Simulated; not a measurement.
# Run report: CuSn2Sb3, geometry relaxation (part 1 of 2)

CuSn2Sb3 (6 atoms in the cell), computed with DFT PBEsol, scalar-relativistic, plane waves, PAW, no spin polarisation.

The structure was made by swapping elements on the sites of another compound; it need not be a known phase. It belongs to a series of runs on one base structure; here: Ti -> Sn on all its sites, cell and atoms relaxed. Figures and captions count atoms from 1; the log counts them from 0 in places.

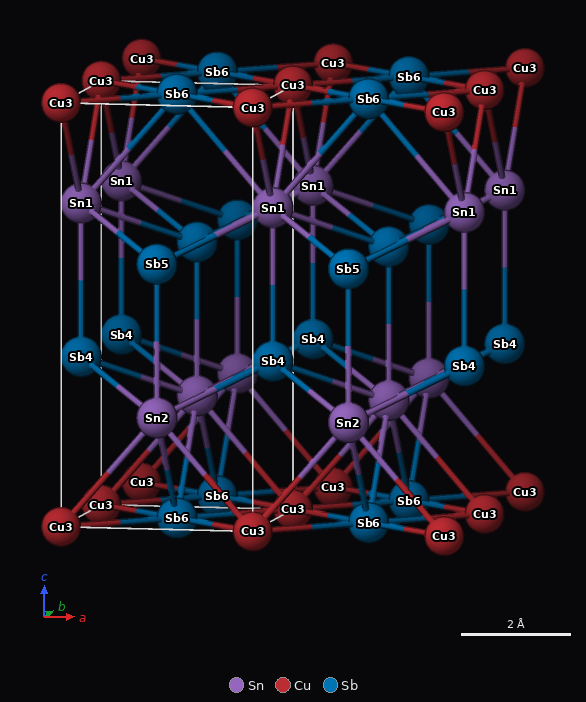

Fig. 1: The starting structure (ball-and-stick view of the cell of the calculation, repeated 2 × 2 × 1, seen slightly off an axis; atoms are numbered from 1 in the order of the input). An atom can appear more than once, as a periodic image. Near neighbours in the periodic cell (some may lie outside the picture): Sn has 2 Cu at 2.75 Å and 7 Sb at 2.71 to 2.86 Å; Cu has 4 Sb at 2.56 Å and 4 Sn at 2.75 Å; Sb has 5 Sn at 2.71 to 2.86 Å; Sb has 4 Cu at 2.56 Å and 4 Sn at 2.75 Å.

## Summary

| quantity | value |
| --- | --- |
| outcome | converged |
| space group (tolerance 0.01 Å) | P-4m2 (115) |
| electrons treated | 92 |
| free energy | −37711.7971 eV |
| Fermi energy | 11.488 eV |
| gap on the k-point mesh | none (metallic) |
| pressure | −0.05 GPa |
| final volume | 147.55 Å³ |
| largest force (length of the vector) at the end | 0.021 eV/Å |
| final cell | a = 3.833 Å, b = 3.833 Å, c = 10.044 Å, α = 90.00°, β = 90.00°, γ = 90.00° |
| hardware | 1 thread of Arm Neoverse V1, 24 GiB of memory available, shared host |
| wall time | 5.5 min |
| peak memory | 0.53 GiB |

## Input file
```yaml
crystal:
  lattice:
    - [3.6245948342, 0.0, 0.0]
    - [0.0, 3.6245948342, 0.0]
    - [0.0, 0.0, 7.9008581407]
  atoms:
    - { symbol: Sn, position: [0.0, 0.5, 0.7375011784] }
    - { symbol: Sn, position: [0.5, 0.0, 0.2624988216] }
    - { symbol: Cu, position: [0.0, 0.0, 0.0] }
    - { symbol: Sb, position: [0.0, 0.5, 0.3751423657] }
    - { symbol: Sb, position: [0.5, 0.0, 0.6248576343] }
    - { symbol: Sb, position: [0.5, 0.5, 0.0] }
basis:
  ecutwfc: 420
kpoints:
  mp_grid: { grid: [6, 6, 4] }
hamiltonian:
  xc: pbesol
scf:
  occupations: { method: gaussian, width: 0.1 }
output:
  forces: true
  stress: true
  eigenvalues: true
relax:
  adjacent_minimum: "off"
  f_tol: 0.05
  max_steps: 60
  cell: { stress_tol: 0.5 }
```

Run as:
```bash
dft run input.yaml --threads 1 --pin off --max-ram 2560MiB --backend cpu --events-out ev --progress --plain --runs-dir out
```

## Log
```
Engine: dft, aarch64-unknown-linux-gnu
Pseudopotentials: kind: paw
Pseudopotential: Sn, paw, valence charge 14, recommended cutoff 420 eV (normal), Sn.paw
Pseudopotential: Cu, paw, valence charge 19, recommended cutoff 420 eV (normal), Cu.paw
Pseudopotential: Sb, paw, valence charge 15, recommended cutoff 420 eV (normal), Sb.paw
Functional definition: PBEsol
  exchange = pbesol_x
  correlation = pbesol_c
Crystal: 6 atoms, lattice volume = 103.799 Å³
Basis set: ecut = 420 eV, 2019 PW (Γ), exchange–correlation on 50×50×108 points (8 copies of the dense FFT grid, shifted against one another)
Bands: 56, of which v1, the nominal top of the filled ones, is band 46 counted from 1 (45 counted from 0)
Symmetry: 8 space group operations
Space group: P-4m2 (ITA 115), of the structure as read, at distance tolerance 4.7e-5 Å
k-points: 30 of 144 (time reversal used)
Non-local potential: Sn, projectors of the file, l = 0: 2, l = 1: 2, l = 2: 2, l = 3: 2
Non-local potential: Cu, projectors of the file, l = 0: 3, l = 1: 2, l = 2: 3, l = 3: 1
Non-local potential: Sb, projectors of the file, l = 0: 2, l = 1: 2, l = 2: 2, l = 3: 2
PAW form: soft (Blöchl's): semilocal exchange-correlation on the pseudo side does not see the compensation charge
PAW frozen core: Sn, regenerated for the run's functional, and the local potential with it (the file was generated under x = pbe(κ = 0.804, μ = 0.2195149727645171), c = pbe(β = 0.06672455060314922))
PAW frozen core: Cu, regenerated for the run's functional, and the local potential with it (the file was generated under x = pbe(κ = 0.804, μ = 0.2195149727645171), c = pbe(β = 0.06672455060314922))
PAW frozen core: Sb, regenerated for the run's functional, and the local potential with it (the file was generated under x = pbe(κ = 0.804, μ = 0.2195149727645171), c = pbe(β = 0.06672455060314922))
PAW one-centre angular grid: Sn, 590 points (default); XC on 64 Gauss nodes
PAW one-centre angular grid: Cu, 590 points (default); XC on 64 Gauss nodes
PAW one-centre angular grid: Sb, 590 points (default); XC on 64 Gauss nodes
Initial density: superposition of atomic densities (neutral atoms: chi_scale 0, normalization atom), corrected by the library's trained network
Initial wavefunctions: pseudopotential atomic-orbital guess
Functional: x = pbesol(κ = 0.804, μ = 0.12345679012345678), c = pbesol(β = 0.046)
SCF iter   1: F=—  HF=-37706.104631 eV  |F-HF|=—  |Δ(HF+E_count)|=         —  Δρ=5.98e-3  dr2=1.80e-2  ethr=1.77e-3  ⟨swp⟩=8.6  Hψ=7365  notcnv=0  defer=24
preconditioner: auto → Kerker (q_TF=auto, 2.674 Å⁻¹)  [metal: Δε(μ)=0.054 eV  Ē_g=22.035 eV  σ=0.100 eV  W_gap=0.29  n_scr=38 (ndim 8)  ℏωp=33.4 eV  f_vac=0.000  D(μ)=2.68/eV (n_scr^D=16)]
SCF iter   2: F=—  HF=-37706.101510 eV  |F-HF|=—  |Δ(HF+E_count)|=   3.12e-3  Δρ=3.95e-3  dr2=1.52e-2  ethr=1.95e-5  ⟨swp⟩=2.0  Hψ=3449  notcnv=0  defer=43
SCF iter   3: F=—  HF=-37706.099263 eV  |F-HF|=—  |Δ(HF+E_count)|=   2.25e-3  Δρ=2.35e-3  dr2=3.21e-3  ethr=1.65e-5  ⟨swp⟩=2.1  Hψ=2945  notcnv=0  defer=43
SCF iter   4: F=—  HF=-37706.098608 eV  |F-HF|=—  |Δ(HF+E_count)|=   6.55e-4  Δρ=7.88e-4  dr2=6.21e-4  ethr=3.49e-6  ⟨swp⟩=2.0  Hψ=1854  notcnv=0  defer=43
SCF iter   5: F=—  HF=-37706.098482 eV  |F-HF|=—  |Δ(HF+E_count)|=   1.26e-4  Δρ=1.60e-4  dr2=3.28e-5  ethr=6.75e-7  ⟨swp⟩=2.1  Hψ=2053  notcnv=0  defer=43
SCF iter   6: F=—  HF=-37706.098470 eV  |F-HF|=—  |Δ(HF+E_count)|=   1.25e-5  Δρ=2.63e-5  dr2=1.58e-6  ethr=3.57e-8  ⟨swp⟩=2.0  Hψ=2048  notcnv=0  defer=43
SCF iter   7: F=—  HF=-37706.098470 eV  |F-HF|=—  |Δ(HF+E_count)|=   2.65e-7  Δρ=1.46e-5  dr2=2.71e-7  ethr=1.72e-9  ⟨swp⟩=2.0  Hψ=2383  notcnv=0  defer=43
SCF iter   8: F=-37706.098469 eV  HF=-37706.098470 eV  |F-HF|=4.24e-8  |Δ(HF+E_count)|=   3.84e-8  Δρ=6.08e-6  dr2=3.75e-8  ethr=1.09e-10  ⟨swp⟩=9.8  Hψ=6592  notcnv=0
SCF 1 converged in 8 iterations: F = -37706.098469 eV  dr2 = 3.75e-8
  greatest PAW one-centre occupation: 1.000 electrons in one spin orbital (limit 2), on the Cu atom at site 2 (counted from 0), in its partial waves of l = 0
relax step   1: F+E_penalty+E_count = -37706.09846946 eV  Δ(F+E_penalty+E_count) = +0.000e0 eV  max|allowed force component| = 9.166e-1 eV/Å  Δτ_max = 0.0000 Å  P = +52.500 GPa  Ω = 103.799 Å³  (8 SCF iters, dr2 threshold 1.00e-7 eV, accepted)
Crystal: 6 atoms, lattice volume = 118.559 Å³
Basis set: ecut = 420 eV, 2299 PW (Γ), exchange–correlation on 50×50×108 points (8 copies of the dense FFT grid, shifted against one another)
Initial density: handed on by an earlier stage of this run
Initial wavefunctions: those handed on with the density
iter 1 solved again at ethr=3.63e-4 eV; its pass at ethr=3.10e-3 eV (dr2=3.34e-1 eV) is discarded
SCF iter   1: F=—  HF=-37709.553221 eV  |F-HF|=—  |Δ(HF+E_count)|=         —  Δρ=1.86e-2  dr2=3.25e-1  ethr=3.63e-4  ⟨swp⟩=1.6  Hψ=9604  notcnv=0
preconditioner: auto → Kerker (q_TF=auto, 2.615 Å⁻¹)  [metal: Δε(μ)=0.033 eV  Ē_g=21.445 eV  σ=0.100 eV  W_gap=0.18  n_scr=38 (ndim 8)  ℏωp=31.3 eV  f_vac=0.000  D(μ)=2.87/eV (n_scr^D=16)]
SCF iter   2: F=—  HF=-37709.538529 eV  |F-HF|=—  |Δ(HF+E_count)|=   1.47e-2  Δρ=1.43e-2  dr2=1.25e-1  ethr=3.54e-4  ⟨swp⟩=2.4  Hψ=3401  notcnv=0
SCF iter   3: F=—  HF=-37709.503514 eV  |F-HF|=—  |Δ(HF+E_count)|=   3.50e-2  Δρ=3.75e-3  dr2=1.66e-2  ethr=1.35e-4  ⟨swp⟩=2.0  Hψ=3531  notcnv=0  defer=65
SCF iter   4: F=—  HF=-37709.501125 eV  |F-HF|=—  |Δ(HF+E_count)|=   2.39e-3  Δρ=1.65e-3  dr2=1.91e-3  ethr=1.80e-5  ⟨swp⟩=2.0  Hψ=1902  notcnv=0  defer=65
SCF iter   5: F=—  HF=-37709.501730 eV  |F-HF|=—  |Δ(HF+E_count)|=   6.04e-4  Δρ=1.05e-3  dr2=1.09e-3  ethr=2.08e-6  ⟨swp⟩=2.0  Hψ=2967  notcnv=0  defer=65
SCF iter   6: F=—  HF=-37709.501590 eV  |F-HF|=—  |Δ(HF+E_count)|=   1.39e-4  Δρ=4.19e-4  dr2=1.80e-4  ethr=1.19e-6  ⟨swp⟩=1.8  Hψ=1659  notcnv=0  defer=65
SCF iter   7: F=—  HF=-37709.501526 eV  |F-HF|=—  |Δ(HF+E_count)|=   6.48e-5  Δρ=4.10e-5  dr2=2.98e-6  ethr=1.96e-7  ⟨swp⟩=2.0  Hψ=1826  notcnv=0  defer=65
SCF iter   8: F=-37709.501525 eV  HF=-37709.501525 eV  |F-HF|=4.45e-7  |Δ(HF+E_count)|=   5.94e-7  Δρ=1.67e-5  dr2=5.45e-7  ethr=6.52e-10  ⟨swp⟩=9.8  Hψ=8048  notcnv=0
SCF 2 converged in 8 iterations: F = -37709.501525 eV  dr2 = 5.45e-7
[... from here on the iterations of each SCF are left out, up to the last one ...]
relax step   2: F+E_penalty+E_count = -37709.50152454 eV  Δ(F+E_penalty+E_count) = -3.403e0 eV  max|allowed force component| = 5.466e-1 eV/Å  Δτ_max = 0.0239 Å  P = +23.631 GPa  Ω = 118.559 Å³  energy of the carried Pulay correction = -9.496e-3 eV  (8 SCF iters, dr2 threshold 6.00e-7 eV, accepted)
Crystal: 6 atoms, lattice volume = 130.681 Å³
Basis set: ecut = 420 eV, 2613 PW (Γ), exchange–correlation on 50×50×108 points (8 copies of the dense FFT grid, shifted against one another)
preconditioner: auto → Resta (q_TF=auto, 2.573 Å⁻¹)  ε∞=3.0  [insulator: Δε(μ)=0.108 eV  Ē_g=20.956 eV  σ=0.100 eV  W_gap=0.54  n_scr=38 (ndim 8)  ℏωp=29.8 eV  f_vac=0.000  D(μ)=1.65/eV (n_scr^D=4)  ε∞_Penn≈3.0]
preconditioner: auto → Kerker (q_TF=auto, 2.573 Å⁻¹)  [metal: Δε(μ)=0.094 eV  Ē_g=20.921 eV  σ=0.100 eV  W_gap=0.49  n_scr=38 (ndim 8)  ℏωp=29.8 eV  f_vac=0.000  D(μ)=1.78/eV (n_scr^D=4)]
SCF 3 converged in 8 iterations: F = -37710.820607 eV  dr2 = 1.74e-8
relax step   3: F+E_penalty+E_count = -37710.82060719 eV  Δ(F+E_penalty+E_count) = -1.319e0 eV  max|allowed force component| = 2.707e-1 eV/Å  Δτ_max = 0.0486 Å  P = +9.938 GPa  Ω = 130.681 Å³  energy of the carried Pulay correction = -1.641e-2 eV  (8 SCF iters, dr2 threshold 6.00e-7 eV, accepted)
Crystal: 6 atoms, lattice volume = 139.375 Å³
Basis set: ecut = 420 eV, 2727 PW (Γ), exchange–correlation on 50×50×108 points (8 copies of the dense FFT grid, shifted against one another)
preconditioner: auto → Kerker (q_TF=auto, 2.546 Å⁻¹)  [metal: Δε(μ)=0.052 eV  Ē_g=14.157 eV  σ=0.100 eV  W_gap=0.28  n_scr=38 (ndim 8)  ℏωp=23.1 eV  f_vac=0.000  D(μ)=1.98/eV (n_scr^D=8)]
SCF 4 converged in 7 iterations: F = -37711.281215 eV  dr2 = 5.24e-7
relax step   4: F+E_penalty+E_count = -37711.28121498 eV  Δ(F+E_penalty+E_count) = -4.606e-1 eV  max|allowed force component| = 2.463e-1 eV/Å  Δτ_max = 0.0563 Å  P = +2.890 GPa  Ω = 139.375 Å³  energy of the carried Pulay correction = -2.095e-2 eV  (7 SCF iters, dr2 threshold 6.00e-7 eV, accepted)
Crystal: 6 atoms, lattice volume = 144.090 Å³
Basis set: ecut = 420 eV, 2831 PW (Γ), exchange–correlation on 50×50×108 points (8 copies of the dense FFT grid, shifted against one another)
preconditioner: auto → Kerker (q_TF=auto, 2.532 Å⁻¹)  [metal: Δε(μ)=0.015 eV  Ē_g=13.984 eV  σ=0.100 eV  W_gap=0.08  n_scr=38 (ndim 8)  ℏωp=22.7 eV  f_vac=0.000  D(μ)=3.49/eV (n_scr^D=26)]
SCF 5 converged in 7 iterations: F = -37711.421605 eV  dr2 = 3.21e-7
relax step   5: F+E_penalty+E_count = -37711.42160509 eV  Δ(F+E_penalty+E_count) = -1.404e-1 eV  max|allowed force component| = 2.602e-1 eV/Å  Δτ_max = 0.0583 Å  P = -0.560 GPa  Ω = 144.090 Å³  energy of the carried Pulay correction = -2.328e-2 eV  (7 SCF iters, dr2 threshold 6.00e-7 eV, accepted)
Crystal: 6 atoms, lattice volume = 145.992 Å³
Basis set: ecut = 420 eV, 2873 PW (Γ), exchange–correlation on 50×50×108 points (8 copies of the dense FFT grid, shifted against one another)
preconditioner: auto → Kerker (q_TF=auto, 2.526 Å⁻¹)  [metal: Δε(μ)=0.016 eV  Ē_g=13.942 eV  σ=0.100 eV  W_gap=0.09  n_scr=46 (ndim 8)  ℏωp=22.6 eV  f_vac=0.000  D(μ)=1.55/eV (n_scr^D=4)]
SCF 6 converged in 7 iterations: F = -37711.467935 eV  dr2 = 5.78e-7
relax step   6: F+E_penalty+E_count = -37711.46793493 eV  Δ(F+E_penalty+E_count) = -4.633e-2 eV  max|allowed force component| = 1.003e-1 eV/Å  Δτ_max = 0.0887 Å  P = -2.760 GPa  Ω = 145.992 Å³  energy of the carried Pulay correction = -2.420e-2 eV  (7 SCF iters, dr2 threshold 6.00e-7 eV, accepted)
Crystal: 6 atoms, lattice volume = 144.066 Å³
Basis set: ecut = 420 eV, 2857 PW (Γ), exchange–correlation on 50×50×108 points (8 copies of the dense FFT grid, shifted against one another)
preconditioner: auto → Kerker (q_TF=auto, 2.532 Å⁻¹)  [metal: Δε(μ)=0.017 eV  Ē_g=13.995 eV  σ=0.100 eV  W_gap=0.09  n_scr=38 (ndim 8)  ℏωp=22.7 eV  f_vac=0.000  D(μ)=1.58/eV (n_scr^D=4)]
SCF 7 converged in 6 iterations: F = -37711.502137 eV  dr2 = 1.64e-7
relax step   7: F+E_penalty+E_count = -37711.50213702 eV  Δ(F+E_penalty+E_count) = -3.420e-2 eV  max|allowed force component| = 1.553e-1 eV/Å  Δτ_max = 0.0188 Å  P = -0.887 GPa  Ω = 144.066 Å³  energy of the carried Pulay correction = -2.327e-2 eV  (6 SCF iters, dr2 threshold 6.00e-7 eV, accepted)
Crystal: 6 atoms, lattice volume = 143.113 Å³
Basis set: ecut = 420 eV, 2833 PW (Γ), exchange–correlation on 50×50×108 points (8 copies of the dense FFT grid, shifted against one another)
preconditioner: auto → Kerker (q_TF=auto, 2.535 Å⁻¹)  [metal: Δε(μ)=0.069 eV  Ē_g=14.025 eV  σ=0.100 eV  W_gap=0.37  n_scr=38 (ndim 8)  ℏωp=22.8 eV  f_vac=0.000  D(μ)=1.16/eV (n_scr^D=2)]
SCF 8 converged in 6 iterations: F = -37711.514916 eV  dr2 = 4.93e-7
relax step   8: F+E_penalty+E_count = -37711.51491600 eV  Δ(F+E_penalty+E_count) = -1.278e-2 eV  max|allowed force component| = 1.135e-1 eV/Å  Δτ_max = 0.0289 Å  P = -0.298 GPa  Ω = 143.113 Å³  energy of the carried Pulay correction = -2.280e-2 eV  (6 SCF iters, dr2 threshold 6.00e-7 eV, accepted)
Crystal: 6 atoms, lattice volume = 142.692 Å³
Basis set: ecut = 420 eV, 2817 PW (Γ), exchange–correlation on 50×50×108 points (8 copies of the dense FFT grid, shifted against one another)
preconditioner: auto → Kerker (q_TF=auto, 2.536 Å⁻¹)  [metal: Δε(μ)=0.072 eV  Ē_g=14.044 eV  σ=0.100 eV  W_gap=0.39  n_scr=38 (ndim 8)  ℏωp=22.8 eV  f_vac=0.000  D(μ)=1.14/eV (n_scr^D=2)]
SCF 9 converged in 6 iterations: F = -37711.517459 eV  dr2 = 1.45e-8
relax step   9: F+E_penalty+E_count = -37711.51745946 eV  Δ(F+E_penalty+E_count) = -2.543e-3 eV  max|allowed force component| = 3.052e-2 eV/Å  Δτ_max = 0.0116 Å  P = -0.043 GPa  Ω = 142.692 Å³  energy of the carried Pulay correction = -2.260e-2 eV  (6 SCF iters, dr2 threshold 6.00e-7 eV, accepted)
Basis set: ecut = 420 eV, 2817 PW (Γ), exchange–correlation on 54×54×144 points (8 copies of the dense FFT grid, shifted against one another)
Initial wavefunctions: pseudopotential atomic-orbital guess (no wavefunctions were taken with the density)
preconditioner: auto → Kerker (q_TF=auto, 2.536 Å⁻¹)  [metal: Δε(μ)=0.069 eV  Ē_g=14.044 eV  σ=0.100 eV  W_gap=0.37  n_scr=38 (ndim 8)  ℏωp=22.8 eV  f_vac=0.000  D(μ)=1.13/eV (n_scr^D=2)]
SCF 10 converged in 8 iterations: F = -37711.711722 eV  dr2 = 1.84e-9
relax step  10: F+E_penalty+E_count = -37711.71172188 eV  Δ(F+E_penalty+E_count) = -1.943e-1 eV  max|allowed force component| = 3.165e-2 eV/Å  Δτ_max = 0.0000 Å  P = +2.182 GPa  Ω = 142.692 Å³  stress off target by 4.98e0 GPa  SCF on the basis re-selected at this cell (its energy is not comparable with the rows above)  (8 SCF iters)
basis re-selected at this cell: Δ(F+E_penalty+E_count) = -1.943e-1 eV, ΔP = +2.225 GPa vs the last step (what re-selecting the basis moved, of the pressure what is left beyond the Pulay correction that the steps carried, after the strain that the cell walked since its last selection, with what the two solves' SCF thresholds leave and, on support functions, any second-order correction that the steps lacked; it is no measure of the basis error at this ecutwfc). The dense FFT grid was sized anew with the basis: this SCF ran on 27×27×72 points, the steps before it on 25×25×54, so part of this shift can come from that change (see relax.cell in the input reference). This SCF's stress stands 4.98e0 GPa from its target on what of the cell is left free (relax.cell.stress_tol is 5.00e-1 GPa) and its largest allowed force component is 3.17e-2 eV/Å (relax.f_tol is 5.00e-2 eV/Å): not within both, so this SCF does not close the relaxation
Crystal: 6 atoms, lattice volume = 147.049 Å³
Basis set: ecut = 420 eV, 2873 PW (Γ), exchange–correlation on 54×54×144 points (8 copies of the dense FFT grid, shifted against one another)
preconditioner: auto → Kerker (q_TF=auto, 2.523 Å⁻¹)  [metal: Δε(μ)=0.038 eV  Ē_g=13.921 eV  σ=0.100 eV  W_gap=0.21  n_scr=48 (ndim 8)  ℏωp=22.5 eV  f_vac=0.001  D(μ)=2.01/eV (n_scr^D=4)]
SCF 11 converged in 6 iterations: F = -37711.792028 eV  dr2 = 4.38e-7
relax step  11: F+E_penalty+E_count = -37711.79202782 eV  Δ(F+E_penalty+E_count) = -8.031e-2 eV  max|allowed force component| = 5.994e-2 eV/Å  Δτ_max = 0.0229 Å  P = +0.048 GPa  Ω = 147.049 Å³  energy of the carried Pulay correction = -1.382e-3 eV  (6 SCF iters, dr2 threshold 6.00e-7 eV, accepted)
Crystal: 6 atoms, lattice volume = 147.552 Å³
Basis set: ecut = 420 eV, 2881 PW (Γ), exchange–correlation on 54×54×144 points (8 copies of the dense FFT grid, shifted against one another)
preconditioner: auto → Kerker (q_TF=auto, 2.522 Å⁻¹)  [metal: Δε(μ)=0.073 eV  Ē_g=13.904 eV  σ=0.100 eV  W_gap=0.39  n_scr=48 (ndim 8)  ℏωp=22.5 eV  f_vac=0.001  D(μ)=2.37/eV (n_scr^D=8)]
SCF 12 converged in 6 iterations: F = -37711.795715 eV  dr2 = 3.18e-7
relax step  12: F+E_penalty+E_count = -37711.79571478 eV  Δ(F+E_penalty+E_count) = -3.687e-3 eV  max|allowed force component| = 2.136e-2 eV/Å  Δτ_max = 0.0177 Å  P = -0.036 GPa  Ω = 147.552 Å³  energy of the carried Pulay correction = -1.552e-3 eV  (6 SCF iters, dr2 threshold 6.00e-7 eV, accepted)
iter 1 solved again at ethr=9.49e-8 eV; its pass at ethr=3.10e-3 eV (dr2=8.73e-5 eV) is discarded
SCF iter   1: F=—  HF=-37711.796871 eV  |F-HF|=—  |Δ(HF+E_count)|=         —  Δρ=3.18e-4  dr2=3.88e-6  ethr=9.49e-8  ⟨swp⟩=3.8  Hψ=11605  notcnv=0
preconditioner: auto → Kerker (q_TF=auto, 2.522 Å⁻¹)  [metal: Δε(μ)=0.075 eV  Ē_g=13.902 eV  σ=0.100 eV  W_gap=0.40  n_scr=48 (ndim 8)  ℏωp=22.5 eV  f_vac=0.001  D(μ)=2.35/eV (n_scr^D=8)]
SCF iter   2: F=—  HF=-37711.797007 eV  |F-HF|=—  |Δ(HF+E_count)|=   1.36e-4  Δρ=1.62e-4  dr2=1.12e-6  ethr=4.21e-9  ⟨swp⟩=1.2  Hψ=1806  notcnv=0
SCF iter   3: F=—  HF=-37711.797056 eV  |F-HF|=—  |Δ(HF+E_count)|=   4.99e-5  Δρ=2.69e-6  dr2=4.85e-8  ethr=1.22e-9  ⟨swp⟩=1.0  Hψ=1680  notcnv=0
SCF iter   4: F=—  HF=-37711.797056 eV  |F-HF|=—  |Δ(HF+E_count)|=   1.71e-9  Δρ=1.45e-6  dr2=1.46e-8  ethr=5.28e-11  ⟨swp⟩=1.6  Hψ=1888  notcnv=0
iter 5 did not close the SCF: its close was put off for the readings that it lacked (scf_convergence_deferred on its scf_iter line)
SCF iter   5: F=-37711.797056 eV  HF=-37711.797056 eV  |F-HF|=5.82e-9  |Δ(HF+E_count)|=  6.33e-10  Δρ=1.64e-6  dr2=4.27e-9  ethr=1.59e-11  ⟨swp⟩=2.0  Hψ=2353  notcnv=0
SCF iter   6: F=-37711.797056 eV  HF=-37711.797056 eV  |F-HF|=1.82e-10  |Δ(HF+E_count)|=  7.57e-10  Δρ=3.96e-7  dr2=3.41e-10  ethr=4.64e-12  ⟨swp⟩=3.6  Hψ=6652  notcnv=0
SCF 13 converged in 6 iterations: F = -37711.797056 eV  dr2 = 3.41e-10
relax step  13: F+E_penalty+E_count = -37711.79705650 eV  Δ(F+E_penalty+E_count) = -1.342e-3 eV  max|allowed force component| = 2.130e-2 eV/Å  Δτ_max = 0.0000 Å  P = -0.049 GPa  Ω = 147.552 Å³  stress off target by 1.03e-1 GPa  SCF on the basis re-selected at this cell (its energy is not comparable with the rows above)  (6 SCF iters)
```

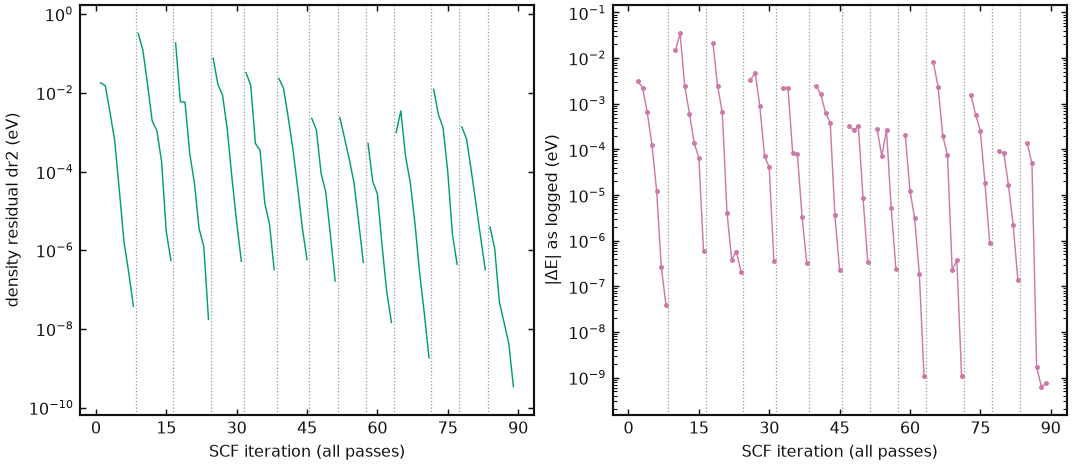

Fig. 2: Convergence of the self-consistent field: density residual dr2 and size of the energy change against the SCF iteration. The dotted lines part the SCF passes of the relaxation: geometry steps, rejected trials and re-solves on a re-selected basis. The 13 passes take 6 to 8 iterations each, 89 in all.
